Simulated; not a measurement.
## Single-point calculation of LaTe

LaTe (P1, 2 atoms in the cell), computed with DFT PBE, scalar-relativistic, plane waves, PAW, no spin polarisation.

The structure derives from an entry of the Crystallography Open Database. Figures and captions count atoms from 1; the log counts them from 0 in places.

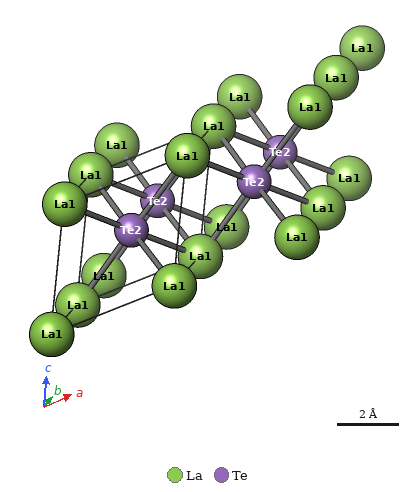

**Figure 1.** The structure as given in the input (ball-and-stick view of the cell of the calculation, repeated 2 × 2 × 1, seen slightly off an axis; atoms are numbered from 1 in the order of the input). Near neighbours in the crystal (not all of them lie inside the picture): La has 6 Te at 3.18 to 3.26 Å; Te has 6 La at 3.18 to 3.26 Å.

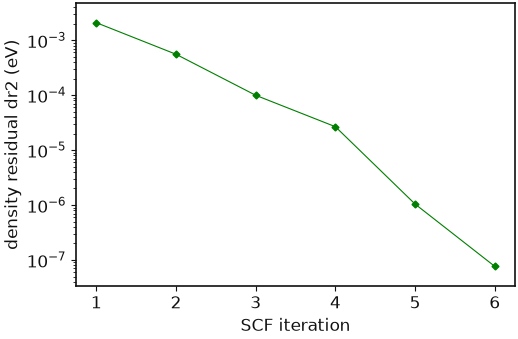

**Figure 2.** Convergence of the self-consistent field: density residual dr2 against the SCF iteration. The residual falls at every step.

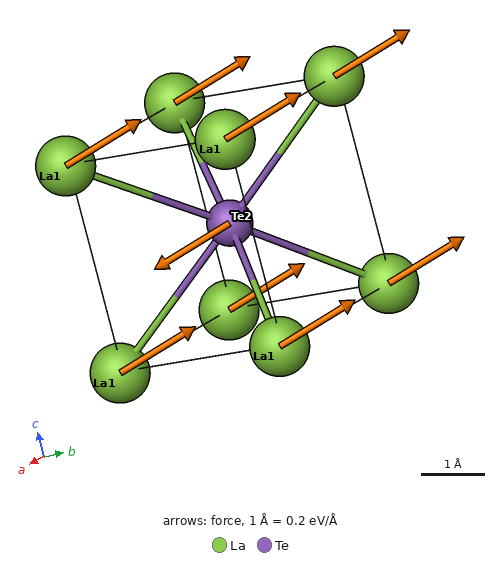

**Figure 3.** Forces on the atoms as orange arrows (ball-and-stick view of the cell of the calculation, seen slightly off an axis; atoms are numbered from 1 in the order of the input). The largest act on Te2 (0.29 eV/Å); La1 (0.29 eV/Å). The geometry is not a stationary point of this energy.

The input and output of the run follow.

## The input
```yaml
crystal:
  lattice:
    - [0.0, 3.218, 3.218]
    - [3.218, 0.0, 3.218]
    - [3.218, 3.218, 0.0]
  atoms:
    - { symbol: La, position: [0.0118438099, -0.0095632853, -0.0030223344] }
    - { symbol: Te, position: [0.5, 0.5, 0.5] }
basis:
  ecutwfc: 500
  fft_grid_basis: typed
kpoints:
  mp_grid: { grid: [8, 8, 8] }
hamiltonian:
  xc: pbe
  pseudopotentials: { kind: paw }
scf:
  occupations: { method: gaussian, width: 0.05 }
output:
  forces: true
  stress: true
  eigenvalues: true
  bader: true
  write_density: true
  volumetric_format: npy
```

Launch command:
```bash
dft run input.yaml --threads 1 --pin off --max-ram 2560MiB --backend cpu --events-out ev --progress --plain --runs-dir out
```

## What the program printed
```
Engine: dft, aarch64-unknown-linux-gnu
Pseudopotentials: kind: paw
Pseudopotential: La, paw, valence charge 11, recommended cutoff 420 eV (normal), La.paw
Pseudopotential: Te, paw, valence charge 16, recommended cutoff 420 eV (normal), Te.paw
Functional definition: PBE
  parameter kappa = 0.804
  parameter beta = 0.06672455060314922
  exchange = pbe_x(kappa = kappa, mu = beta*pi^2/3)
  correlation = pbe_c(beta = beta)
Crystal: 2 atoms, lattice volume = 66.648 Å³
Basis set: ecut = 500 eV, 1687 PW (Γ), exchange–correlation on 72×72×72 points (8 copies of the dense FFT grid, shifted against one another)
Bands: 18, of which v1, the nominal top of the filled ones, is band 14 counted from 1 (13 counted from 0)
Symmetry: 1 space group operations
Space group: P1 (ITA 1), of the structure as read, at distance tolerance 4.1e-5 Å
k-points: 260 of 512 (time reversal used)
Non-local potential: La, projectors of the file, l = 0: 3, l = 1: 2, l = 2: 2, l = 3: 3
Non-local potential: Te, projectors of the file, l = 0: 2, l = 1: 2, l = 2: 2, l = 3: 2
PAW form: soft (Blöchl's): semilocal exchange-correlation on the pseudo side does not see the compensation charge
PAW one-centre angular grid: La, 590 points (default); XC on 64 Gauss nodes
PAW one-centre angular grid: Te, 590 points (default); XC on 64 Gauss nodes
Initial density: superposition of atomic densities (neutral atoms: chi_scale 0, normalization atom), corrected by the library's trained network
Initial wavefunctions: pseudopotential atomic-orbital guess
Functional: x = pbe(κ = 0.804, μ = 0.2195149727645171), c = pbe(β = 0.06672455060314922)
SCF iter   1: F=—  HF=-13233.218113 eV  |F-HF|=—  |Δ(HF+E_count)|=         —  Δρ=1.74e-3  dr2=2.08e-3  ethr=1.77e-3  ⟨swp⟩=6.0  Hψ=22353  notcnv=0
preconditioner: auto → Kerker (q_TF=auto, 2.347 Å⁻¹)  [metal: Δε(μ)=0.006 eV  Ē_g=11.046 eV  σ=0.050 eV  W_gap=0.07  n_scr=14 (ndim 8)  ℏωp=17.6 eV  f_vac=0.000  D(μ)=1.68/eV (n_scr^D=14)]
SCF iter   2: F=—  HF=-13233.216631 eV  |F-HF|=—  |Δ(HF+E_count)|=   1.48e-3  Δρ=7.89e-4  dr2=5.54e-4  ethr=7.71e-6  ⟨swp⟩=2.0  Hψ=11351  notcnv=0  defer=89
SCF iter   3: F=—  HF=-13233.216598 eV  |F-HF|=—  |Δ(HF+E_count)|=   3.39e-5  Δρ=3.09e-4  dr2=9.93e-5  ethr=2.05e-6  ⟨swp⟩=3.0  Hψ=9092  notcnv=0  defer=89
SCF iter   4: F=—  HF=-13233.216610 eV  |F-HF|=—  |Δ(HF+E_count)|=   1.19e-5  Δρ=1.51e-4  dr2=2.66e-5  ethr=3.68e-7  ⟨swp⟩=2.3  Hψ=6806  notcnv=0  defer=89
SCF iter   5: F=—  HF=-13233.216615 eV  |F-HF|=—  |Δ(HF+E_count)|=   5.27e-6  Δρ=3.76e-5  dr2=1.04e-6  ethr=9.85e-8  ⟨swp⟩=2.0  Hψ=5763  notcnv=0  defer=89
SCF iter   6: F=-13233.216615 eV  HF=-13233.216615 eV  |F-HF|=3.03e-8  |Δ(HF+E_count)|=   4.93e-7  Δρ=1.07e-5  dr2=7.64e-8  ethr=3.70e-10  ⟨swp⟩=5.7  Hψ=24034  notcnv=0
SCF 1 converged in 6 iterations: F = -13233.216615 eV  dr2 = 7.64e-8
  greatest PAW one-centre occupation: 0.998 electrons in one spin orbital (limit 2), on the Te atom at site 1 (counted from 0), in its partial waves of l = 2
SCF converged after 6 iterations
Free energy (F): -13233.216615 eV
Harris-Foulkes:  -13233.216615 eV  (|F-HF|=3.03e-8)
Internal energy: -13233.214539 eV  (E = F + TS)
E sigma→0 (E₀):  -13233.215577 eV
Entropy (-TS):   -0.002076 eV (-1.038 meV/atom)
Fermi energy:    11.542405 eV
--- Per-component energies (eV) ---
  E_band       = -278.958693
  E_kinetic    = 373.371911
  E_local      = -1631.997376  (includes V_loc(G=0)·N_el)
  E_nonlocal   = -212.828284
  E_hartree    = 945.504753
  E_xc         = -264.128959
  E_vxc        = -252.517392  (∫ρ·V_xc dr)
  E_paw        = -10080.595683  (= ΣΔE_a)
  E_vpaw       = -445.989524  (= ΣTr[D̂ρ^β])
  E_aug_tail   = -0.000038  (compensation charges beyond the density's cutoff)
  E_ewald      = -2362.540862
  E_smearing   = -0.002076  (= −TS)
  E_closure    = 0.000000  (closes the sum)
  Σ components = -13233.216615   (vs F -13233.216615, Δ=0.00e0)
--- Forces (eV/Å), atoms counted from 1 ---
  atom   1  La     0.23352012    -0.16315054    -0.04205228
  atom   2  Te    -0.23352988     0.16315742     0.04205406
  max |Σ_I F_I| component: 9.76e-6 eV/Å
--- Stress (GPa, compression-positive) ---
        1.512759       0.027682       0.007111
        0.027682       1.452586      -0.004949
        0.007111      -0.004949       1.398164
  P = ⅓ Tr σ = 1.4545 GPa (14.545 kbar)
--- Band table (eV; the first three rows and the last of 260) ---
  k-point 0: bands = ["-25.8898", "-25.8898", "-25.8671", "-25.8670", "-25.8670", "-21.8971", "-5.5645", "-5.5636", "-5.5629", "-0.7770", "9.2235", "9.2243", "9.2244", "11.5450", "11.5512", "11.5543", "12.2028", "12.2076"]
  k-point 1: bands = ["-25.8899", "-25.8898", "-25.8670", "-25.8669", "-25.8669", "-21.8938", "-5.6425", "-5.5656", "-5.5648", "-0.6202", "8.5708", "8.8646", "8.8749", "11.5688", "11.7315", "11.7355", "12.5253", "12.5270"]
  k-point 2: bands = ["-25.8900", "-25.8899", "-25.8669", "-25.8668", "-25.8667", "-21.8858", "-5.8185", "-5.5695", "-5.5688", "-0.2396", "7.4795", "8.2538", "8.2594", "11.7036", "12.1681", "12.1700", "12.8000", "12.8010"]
  k-point 259: bands = ["-25.8901", "-25.8900", "-25.8667", "-25.8665", "-25.8665", "-21.8745", "-6.0413", "-5.5751", "-5.5744", "0.3247", "6.3048", "7.6494", "7.6523", "12.3249", "12.6747", "12.6752", "12.8891", "12.8907"]
--- Bader charges: 2 sites ---
  site symbol  charge [e]  shift [e]
     0     La      1.3970     0.0000
     1     Te     -1.3970     0.0000
  estimated error of the sums over rays = 5.2e-4 e
```

## Key numbers

- outcome: converged
- space group (tolerance 0.01 Å): P1 (1)
- electrons treated: 27
- free energy: −13233.2166 eV
- Fermi energy: 11.542 eV
- gap on the k-point mesh: none (metallic)
- pressure: 1.45 GPa
- largest force (length of the vector): 0.288 eV/Å
- hardware: 1 thread of Arm Neoverse N1, 98 GiB of memory available, shared host
- wall time: 81 s
- peak memory: 0.66 GiB
